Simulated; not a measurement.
**Zn₄O₅: geometry relaxation (part 4 of 4)**

The same run, continued: Zn₄O₅ (slab, 27 atoms in the cell); DFT PBE+D3(BJ), scalar-relativistic, plane waves, PAW, no spin polarisation; cutoff 420 eV, 3×3×1 k-mesh, Gaussian smearing of 0.05 eV. The structure derives from an entry of the Crystallography Open Database. The input holds or restrains some coordinates. It belongs to a series of runs on one base structure; here: 1 O3 a cell, flat, over a bridge O-Zn site.

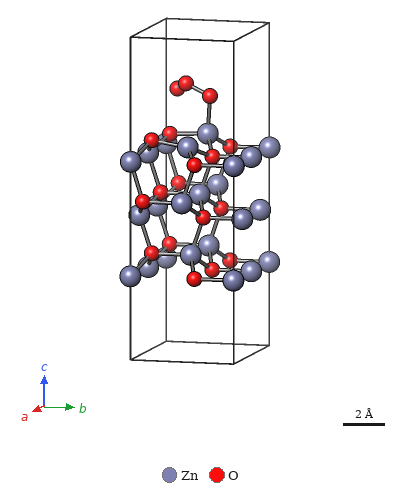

The geometry at step 22 of the log (ball-and-stick view of the cell of the calculation, with the vacuum cut short, seen slightly off an axis).

Trajectory as extended XYZ, continued:
```
27
Lattice="6.5095 0.0000 0.0000 0.0000 5.2564 0.0000 0.0000 0.0000 24.5769" Properties=species:S:1:pos:R:3:forces:R:3 step=22 energy=-48336.22039
Zn    3.2547    5.2479    8.0000    0.0010  -1.3471   1.1338
Zn    0.0000    5.2479    8.0000    0.0003  -1.3486   1.1362
O     3.2547    3.2564    8.0000   -0.0004   0.7171   0.1277
O     0.0000    3.2564    8.0000   -0.0009   0.7191   0.1236
Zn    4.8821    2.6197    8.9396    0.0102   0.6732  -0.8023
Zn    1.6274    2.6197    8.9396   -0.0077   0.6732  -0.8153
O     4.8821    0.6282    8.9396   -0.0075   0.0649  -0.9702
O     1.6274    0.6282    8.9396    0.0013   0.0645  -0.9687
Zn    4.8821    5.2479   10.8187    0.0055  -0.1876   0.2156
Zn    1.6274    5.2479   10.8187   -0.0276  -0.1689   0.2585
O     4.8821    3.2564   10.8187    0.0602   0.0464   0.3242
O     1.6274    3.2564   10.8187   -0.0436   0.0899   0.2299
Zn    0.0094    2.6187   11.7296    0.0022   0.0019   0.0008
Zn    3.2481    2.6116   11.7098   -0.0009   0.0009   0.0033
O    -0.0029    0.6281   11.7313    0.0037  -0.0009  -0.0057
O     3.2540    0.6250   11.7333   -0.0023   0.0015  -0.0069
Zn   -0.0365    5.2603   13.6798    0.0032  -0.0087   0.0153
Zn    3.2905    5.2532   13.6781    0.0024  -0.0080   0.0038
O     0.0159    3.2698   13.6534    0.0042  -0.0020  -0.0064
O     3.2563    3.2719   13.6119    0.0013  -0.0053  -0.0167
Zn    1.6442    2.5781   14.4982   -0.0038   0.0056   0.0093
Zn    4.8829    2.4659   14.2704   -0.0011   0.0046   0.0113
O     1.6284    0.6414   14.4101    0.0013  -0.0019  -0.0157
O     4.8774    0.6201   14.5541    0.0005   0.0127   0.0050
O     2.2071    2.8472   16.4583    0.0038  -0.0292   0.0134
O     2.1352    1.6005   17.0285   -0.0059   0.0257  -0.0047
O     1.1788    0.8946   16.6067    0.0007   0.0069   0.0011
```

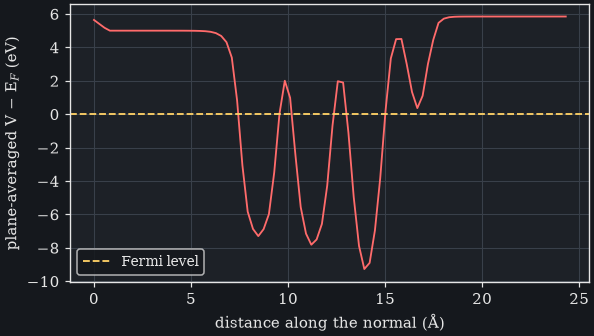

Plane average of the electrostatic potential energy of an electron across the cell, from the Fermi level. The vacuum level lies 5.85 eV above the Fermi level on the upper side and 5.00 eV on the lower.

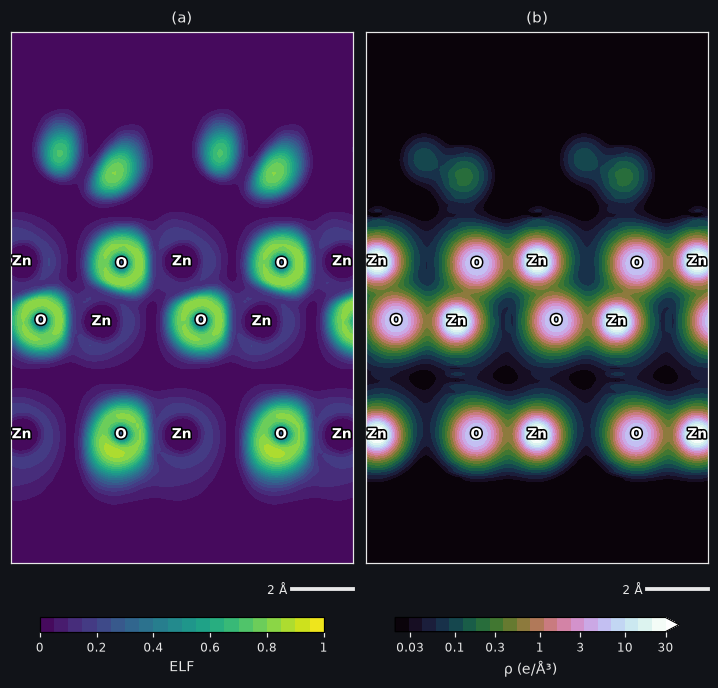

(a) electron localisation function; (b) valence electron density on the (100) plane of the calculation cell, a cut from vacuum to vacuum. Zn–O (1.99 Å): ρ at the midpoint is about 0.57 e/Å³; the ELF is about 0.25 at the midpoint. Zn–O (2.01 Å): ρ at the midpoint is about 0.55 e/Å³; the ELF is about 0.25 at the midpoint. Zn–O (2.04 Å): the density is about 0.51 e/Å³ at the midpoint; the ELF is about 0.20 at the midpoint. The density dies away to nearly zero in the vacuum. The fields are those of the smooth PAW valence density.

Results in brief:

```tsv
quantity	value
outcome	converged under the restraints of the input
electrons treated	234
free energy	−48336.2204 eV
vacuum level above the Fermi level, top face	5.85 eV
vacuum level above the Fermi level, bottom face	5.00 eV
Fermi energy	−0.735 eV
gap on the k-point mesh	0.23 eV
final volume	840.94 Å³
vacuum level above the Fermi level (upper face)	5.85 eV
largest force (length of the vector) at the end, held atoms and coordinates included	1.763 eV/Å
hardware	4 threads of Intel Xeon (Granite Rapids), 32 GiB of memory available, shared host
wall time	4.9 min (CPU time 19 min)
peak memory	2.6 GiB
```

Notes:

Warnings of the run: the exchange-correlation potential is rough where the density is thin.
